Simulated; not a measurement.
# Al2O3 (R-3c): V_Al-V_O, q = −1, part 2 of 2

One charge state (−1) of a complex in Al2O3 (R-3c), run in a cell of 80 host atoms with 1 Al and 1 O taken out.

Plane-wave PAW DFT, PBEsol; relaxation and single points of a defect supercell at fixed charge in a uniform background.

So far: Set-up; Relaxation, PBEsol.

## 3. Single point

Level of this step: plane-wave PAW DFT, PBEsol; single point of a charged defect supercell on the structure relaxed with PBEsol; PAW set soft_1.

The relaxed structure is kept and the sampling changed to a 2×2×2 shifted mesh. This run also reports how far each state near the gap is spread.

The sampling is now a 2×2×2 shifted mesh.

Contents of qm1.point/input.yaml:

```yaml
crystal:
  checkpoint: "../qm1.relax.run"
  host: checkpoint
total_charge: -1
basis:
  ecutwfc: 420
  xc_grid: 2
hamiltonian:
  xc: pbesol
  pseudopotentials: { kind: paw, paw: { folder: soft_1 }, xc_functional: pbe }
kpoints:
  mp_grid: { grid: [2, 2, 2], shift: [0.5, 0.5, 0.5] }
scf:
  occupations: { method: fermi_dirac, width: 0.01 }
  max_iter: 80
output:
  forces: true
  eigenvalues: true
  charged_corrections:
    epsilon: [3.29, 3.29, 3.26]
    static_epsilon: [9.66, 9.66, 11.75]
    defect_position: [0.525512, 0.35197, 0.449054]
  eigenstates: { localisation: true }
  populations: true
  band_densities: [{ bands: [v1, v1] }, { bands: [c1, c1] }]
  write_density: true
  write_potential: true
  volumetric_format: npy
checkpoint:
  read: "../qm1.relax.run"
  write: "../qm1.point.run"
  compress: false
  write_wavefunctions: false
  write_every: 100000
```

The run is started by

```bash
$ dft run input.yaml --threads 4 --pin off --max-ram 7536MiB --backend cpu --events-out ev --progress --plain --runs-dir out
```

Numbers of over 12 decimals in the logs are rounded to 6 here.

The program printed:

```text
[...]
crystal.checkpoint: the structure is that of <dir>, a `relax` run, at its step 6: its result, under pbesol at a charge of -1 e; 78 atoms read, 0 with a starting moment; crystal.structure_sha256 for this input is
[...]
Crystal: 78 atoms, lattice volume = 684.717 Å³
Basis set: ecut = 420 eV, 13355 PW (Γ), exchange–correlation on 144×144×144 points (8 copies of the dense FFT grid, shifted against one another)
Bands: 266, of which v1, the nominal top of the filled ones, is band 188 counted from 1 (187 counted from 0)
Symmetry: 1 space group operations
[...]
k-points: 4 of 8 (time reversal used)
[...]
iter 1 solved again at ethr=2.23e-7 eV; its pass at ethr=3.10e-3 eV (dr2=8.38e-4 eV) is discarded
[...]
SCF iter   6: F=-42728.098870 eV  HF=-42728.098870 eV  |F-HF|=6.09e-8  |Δ(HF+E_count)|=   1.80e-8  Δρ=2.56e-6  dr2=5.57e-8  ethr=2.66e-11  ⟨swp⟩=22.0  Hψ=9370  notcnv=0
SCF 1 converged in 6 iterations: F = -42728.098870 eV  dr2 = 5.57e-8
[...]
SCF converged after 6 iterations
Free energy (F): -42728.098870 eV
[...]
Internal energy: -42728.098870 eV  (E = F + TS)
E sigma→0 (E₀):  -42728.098870 eV
Fermi energy:    9.757234 eV
[...]
--- Forces (eV/Å), atoms counted from 1 ---
  atom   1  Al     0.00411407    -0.00075843     0.00221535
  atom   2  Al    -0.00363140    -0.00162175    -0.00539615
  [... 12 atoms left out ...]
  atom  15  O     -0.00319203    -0.00312541    -0.00116039
  [... 1 atom left out ...]
  atom  17  O     -0.00725368     0.00714673     0.00857682
  [... 1 atom left out ...]
  atom  19  O     -0.00446197     0.02356030    -0.01606699
  [... 5 atoms left out ...]
  atom  25  O      0.01230879    -0.00542640    -0.01305560
  [... 14 atoms left out ...]
  atom  40  Al    -0.00449731    -0.01884260    -0.00370089
  [... 5 atoms left out ...]
  atom  46  O     -0.00915831    -0.00773314     0.00979320
  [... 4 atoms left out ...]
  atom  51  Al    -0.00666197     0.00680578     0.01199865
  atom  52  Al     0.00560046     0.01652335    -0.01057818
  [... 2 atoms left out ...]
  atom  55  O     -0.01007935    -0.01306236     0.00459284
  [... 5 atoms left out ...]
  atom  61  Al     0.00436705    -0.00687790    -0.00180381
  [... 17 atoms left out ...]
  max |Σ_I F_I| component: 9.74e-5 eV/Å
[...]
F Makov-Payne    = n/a  (the rows are of the electrons' constant alone; dft place-levels tells what screens the charge)
[...]
--- Band table (eV) ---
[...]
[... further k-points left out ...]
--- Löwdin populations: 78 sites ---
  site symbol       q [e]
     0     Al      1.7503
     1     Al      1.7552
  [... 12 atoms left out ...]
    14      O      6.7626
  [... 1 atom left out ...]
    16      O      6.8139
  [... 1 atom left out ...]
    18      O      6.8307
  [... 5 atoms left out ...]
    24      O      6.8287
  [... 14 atoms left out ...]
    39     Al      1.7139
  [... 5 atoms left out ...]
    45      O      6.8265
  [... 4 atoms left out ...]
    50     Al      1.7054
    51     Al      1.7247
  [... 2 atoms left out ...]
    54      O      6.7783
  [... 5 atoms left out ...]
    60     Al      1.7375
  [... 17 atoms left out ...]
  spilling = 0.008106 (of n_electrons = 376.000000)
--- Band densities, each state counted as filled ---
  window                                       electrons  max residual (eV)  cut levels
  bands: [v1, v1]                               2.000000             3.3e-9           0
  bands: [c1, c1]                               2.000000             4.9e-4           0
```

The job ended after 1.8 min (4 threads of Arm Neoverse N1, shared host; peak memory 3.5 GiB; 6.9 min of CPU time).

Under PBEsol at a 2×2×2 shifted mesh the largest force component on this structure is 0.02 eV/Å.

From eigenstates.tsv, first k-point; energies on the run's zero. The participation number counts the atoms that a state is spread over, of 78; bands count from 0.

| spin | band | energy (eV) | occupation | participation | largest share on | share |
| --- | --- | --- | --- | --- | --- | --- |
| both | 182 | 7.045 | 2.00 | 30.1 | O19 | 0.09 |
| both | 183 | 7.322 | 2.00 | 11.2 | O17 | 0.18 |
| both | 184 | 7.502 | 2.00 | 6.5 | O17 | 0.35 |
| both | 185 | 7.564 | 2.00 | 7.2 | O46 | 0.32 |
| both | 186 | 7.716 | 2.00 | 4.4 | O24 | 0.44 |
| both | 187 | 7.972 | 2.00 | 4.3 | O19 | 0.36 |
| both | 188 | 11.540 | 0.00 | 10.1 | Al40 | 0.23 |
| both | 189 | 13.736 | 0.00 | 71.7 | Al40 | 0.03 |
| both | 190 | 14.856 | 0.00 | 28.6 | Al51 | 0.11 |
| both | 191 | 15.094 | 0.00 | 21.6 | Al40 | 0.14 |
| both | 192 | 15.650 | 0.00 | 25.2 | Al52 | 0.13 |

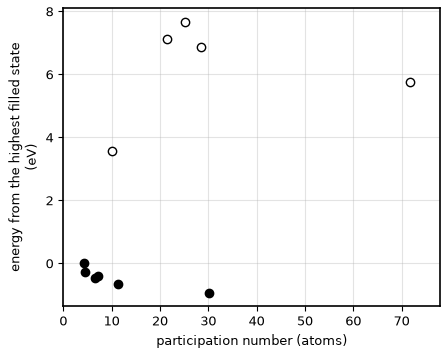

States next to the filling edge at the first k-point: energy against spread. Filled marks are occupied, open marks empty.

Under PBEsol at the first k-point of a 2×2×2 shifted mesh, the highest filled state is spread over 4 of 78 atoms, and the lowest empty one, 3.57 eV above it, is spread over 10 of 78 atoms.

Löwdin populations of the atoms near the centre, and their excess over far atoms of the same element, which can also hold differences between inequivalent host sites (the log counts sites from 0):

| atom | distance from the centre (Å) | electrons | excess |
| --- | --- | --- | --- |
| O17 | 2.25 | 6.814 | 0.035 |
| O46 | 2.27 | 6.826 | 0.048 |
| Al51 | 2.34 | 1.705 | -0.048 |
| O19 | 2.37 | 6.831 | 0.052 |
| O25 | 2.37 | 6.829 | 0.050 |
| O15 | 2.65 | 6.763 | -0.016 |
| Al40 | 2.71 | 1.714 | -0.039 |
| Al52 | 2.84 | 1.725 | -0.028 |

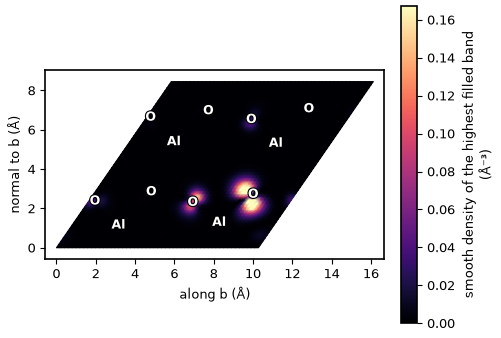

Smooth density of the highest filled band in the bc plane at fractional x = 0.526, through the centre, with atoms of O and Al within 0.45 Å of it.

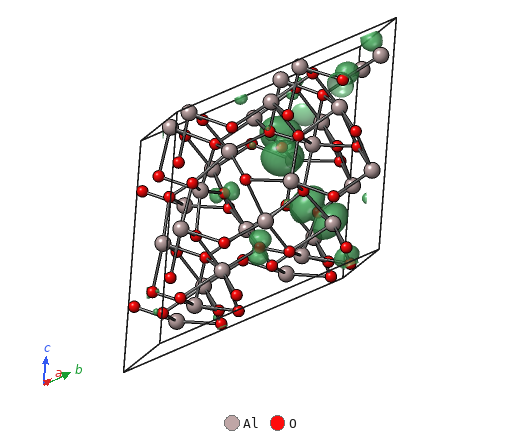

Surface of smooth density of the highest filled band = 0.032 Å⁻³, which holds about 70 % of the integral of its size.

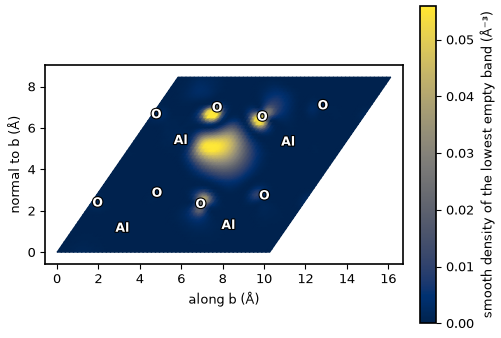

Smooth density of the lowest empty band in the bc plane at fractional x = 0.526, through the centre, with atoms of O and Al within 0.45 Å of it.

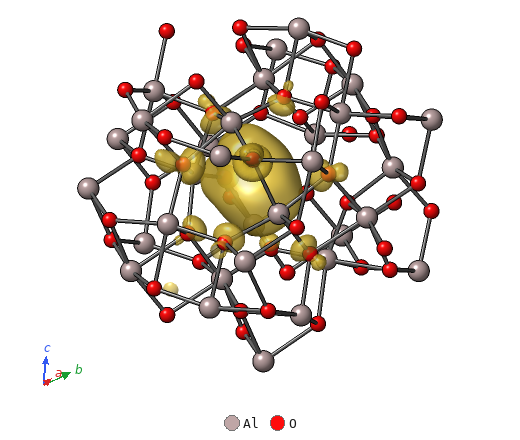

Surface of smooth density of the lowest empty band = 0.026 Å⁻³, which holds about 70 % of the integral of its size. Atoms within 5.5 Å of the centre are drawn.

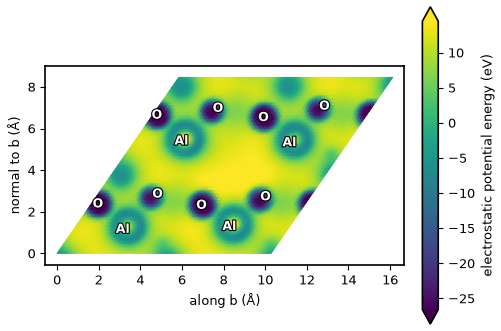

Electrostatic potential energy in the bc plane at fractional x = 0.526, through the centre, with atoms of O and Al within 0.45 Å of it. With pseudopotentials it is smooth inside the atoms' cores, unlike the true potential.

From the caveats of place-levels on the PBEsol run of this state at a 2×2×2 shifted mesh, each cut to its opening words:

- charge −1: it parts from the run at its places by a charge that spreads by about 2.1 Å along one vector (1.4 Å or more is wide), by its potential at epsilon [3.29, 3.29, [...]
- charge −1: its displacements don't fall off away from the defect: farther atoms stand 0.032 Å off the host's places

## 4. What came out

```yaml
charge: −1
total_moment: none, the run has no spin polarisation
energy_gained_in_the_first_finished_relaxation_of_this_state_as_set_up: 5.64 eV, from the randomly displaced start
largest_displacement_from_the_ideal_sites: 0.26 Å
atoms_nearest_to_the_centre: O 2.25, O 2.27, Al 2.34, O 2.37, O 2.37, O 2.65, Al 2.71 Å
highest_filled_state_at_the_first_k_point: spread over 4 of 78 atoms
lowest_empty_state_at_the_first_k_point: 3.57 eV above it, spread over 10 of 78 atoms
```

In words: At charge −1 the cell relaxes by 5.64 eV from its start (a figure that depends in part on that start) in its first finished relaxation; after the last one (PBEsol) atoms stand up to 0.26 Å from the ideal sites; at the first k-point the highest filled state is spread over 4 of 78 atoms and the lowest empty one lies 3.57 eV above it. place-levels (PBEsol) holds charge −1 at 0 μB (lowest) and 2 μB (2.97 eV over the lowest), and puts (0/−1) at 0.92 eV and (−1/−2) at 4.27 eV above the valence top, with a gap of 6.04 eV. The energy fell by 5.638 eV from the randomly displaced start; against the sites as typed, Al40 ends farthest off, by 0.26 Å, once the mean shift is taken out. Against a neutral run at the same places, place-levels reads the difference in charge as wide (2.13 Å where it is widest against the cell, wide from 1.36 Å); the carrier so read can be that of either run. What this leaves open: PBEsol makes the gap too small and tends to spread out bound carriers.

[Logs are printed without paths, hosts, clocks, repeated set-up lines and the standing remarks that a program may print on its own settings, such as how far it seeks lower states.]

[Hosts, paths, dates, database ids (printed as entryN), source tags and the programs' standing remarks are cut or masked in the printed files.]

[A defect's name tells the site on which it was built; relaxed atoms can leave that site.]

[For some hosts the program warned that the k-mesh of the response run may be too coarse for force constants and the static dielectric constant; such warnings are not shown here.]
